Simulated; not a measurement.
## Ag3SI, mode at Γ of 73.1i cm⁻¹, pattern of space group no. 160: energy from the parent against largest atomic shift, fitted and tested on a withheld row

System: Ag3SI, mode at Γ of 73.1i cm⁻¹, pattern of space group no. 160, 3 Ag, 1 S and 1 I in the cell. Cell as run: a = 4.869, b = 4.869, c = 4.869 Å, angles 90.0, 90.0, 90.0°, 5 atoms. From the study “What Ag3SI (Pm-3m) distorts into”.

Method: DFT PBEsol, scalar-relativistic, plane waves, PAW; PAW set soft_1. Settings shared by all rows: cutoff 420 eV. Each path keeps the symmetry of its pattern, so a lower phase may lie along a pattern not tried. Spin-orbit coupling is left out, which can matter for the heavy elements here.

The table, with one value held back:

| largest atomic shift (Å) | energy from the parent (meV/atom) |
| --- | --- |
| 0 | 0.00 |
| 0.04 | -0.61 |
| 0.08 | -2.40 |
| 0.14 | ? |
| 0.22 | -16.47 |
| 0.32 | -30.48 |
| 0.45 | -45.15 |
| 0.6 | -37.80 |

Choose a law, fit it, and give the withheld energy from the parent (largest atomic shift = 0.14 Å).

**Law.** Measured from the parent, where it is zero, the energy is expanded in even powers of the amplitude, as for a mode whose two signs are alike. In symbols, E = c2 u² + c4 u⁴ + c6 u⁶, with energy from the parent in meV/atom.

**Fit.** Least squares on 6 rows gives c2 = -375.673, c4 = 758.021 and c6 = -17.1315.

| largest atomic shift (Å) | computed | fit | computed − fit |
| --- | --- | --- | --- |
| 0.04 | -0.61 | -0.599 | -0.011 |
| 0.08 | -2.40 | -2.373 | -0.027 |
| 0.22 | -16.47 | -16.409 | -0.061 |
| 0.32 | -30.48 | -30.539 | 0.059 |
| 0.45 | -45.15 | -45.132 | -0.018 |
| 0.6 | -37.80 | -37.802 | 0.002 |

The quadratic term is negative, so the parent is unstable along this mode; the fit's minimum lies at u = 0.5 Å, 46.8 meV/atom down.

**Prediction.** At largest atomic shift = 0.14 Å the law predicts -7.072 meV/atom. The computed value is -7.14 meV/atom, 0.068 below the prediction. The row lies between fitted rows, so this is an interpolation. The miss is 1.8 times the rms residual of the fit, 0.037.

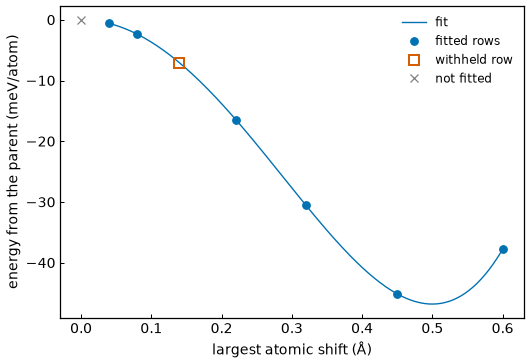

The rows, the fitted law and the withheld row.

Wall times in the study that this comes from, which may hold more runs than are used here (PBEsol, Ag3SI, 5 atoms, cutoff 420 eV), all on 4 threads of Arm Neoverse V2, shared host:

| run | k-mesh | q-mesh | runs | wall time |
| --- | --- | --- | --- | --- |
| SCF | 4×4×4 | – | 1 | 1.1 s |
| cell relaxation | 6×6×6 | – | 2 | 3.8 to 6.4 s each |
| DFPT phonons and Raman tensors | 6×6×6 | – | 1 | 4.5 min |
| cell relaxation | 8×8×8 | – | 2 | 6.1 s to 2.7 min each |
| DFPT phonons and Raman tensors | 8×8×8 | – | 1 | 6 min |
| DFPT phonons | 8×8×8 | 2×2×2 | 3 | 6.4 to 8.6 min each |
| SCF | 8×8×8 | – | 18 | 2.9 to 10 s each |
| cell relaxation | 10×10×8 | – | 1 | 52 s |
| DFPT phonons | 10×10×8 | – | 1 | 3.7 min |

[Hosts, paths, dates, database ids (printed as entryN), source tags and the programs' standing remarks are cut or masked in the printed files.]
